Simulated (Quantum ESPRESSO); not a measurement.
# Neighbours in Mg₃Cd, shell by shell

Mg₃Cd (space group P6₃/mmc, No. 194), a = 6.362 Å and c = 4.995 Å. The picture shows the structure after relaxing cell and atoms with PBE in Quantum ESPRESSO.

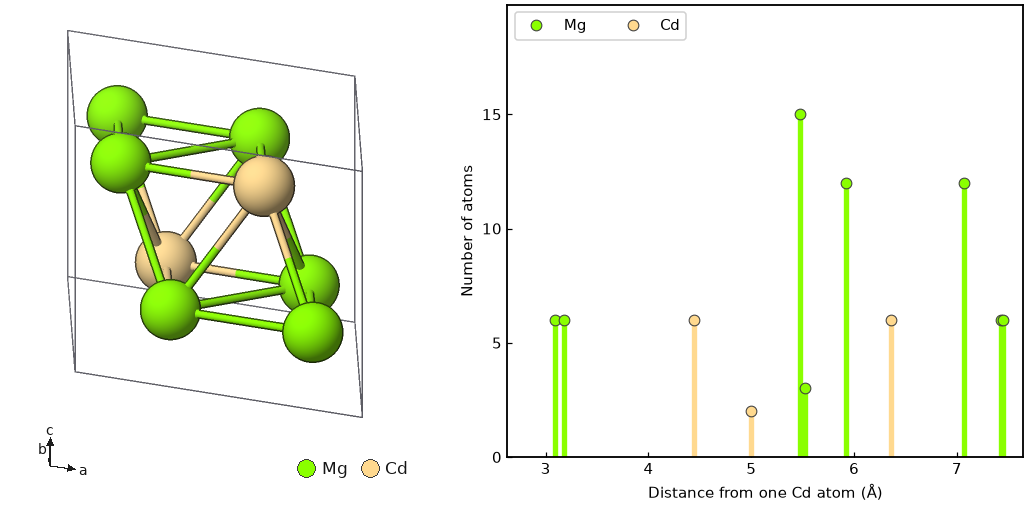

Counting outward from one Cd, the atoms come in shells: 6 Mg at 3.09 Å, 6 Mg at 3.18 Å, 6 Cd at 4.44 Å and 2 Cd at 5.00 Å. These are the distances at which a pair distribution function of the crystal peaks. The nearest other Cd atoms lie 4.44 Å away, 1.44 times as far as the first shell.

| distance (Å) | element | atoms |
| --- | --- | --- |
| 3.090 | Mg | 6 |
| 3.181 | Mg | 6 |
| 4.442 | Cd | 6 |
| 4.995 | Cd | 2 |
| 5.478 | Mg | 15 |
| 5.526 | Mg | 3 |
| 5.922 | Mg | 12 |
| 6.362 | Cd | 6 |
| 7.073 | Mg | 12 |
| 7.425 | Mg | 6 |
| 7.449 | Mg | 6 |

Measured cost: 11 min on 4 MPI ranks of Arm Neoverse V1, shared host (Quantum ESPRESSO's pw.x, cell relaxation, PBE, Mg3Cd, 8 atoms, k-mesh 6×6×6, cutoff 612.3 eV).

[This study's Quantum ESPRESSO runs used version 7.5.]
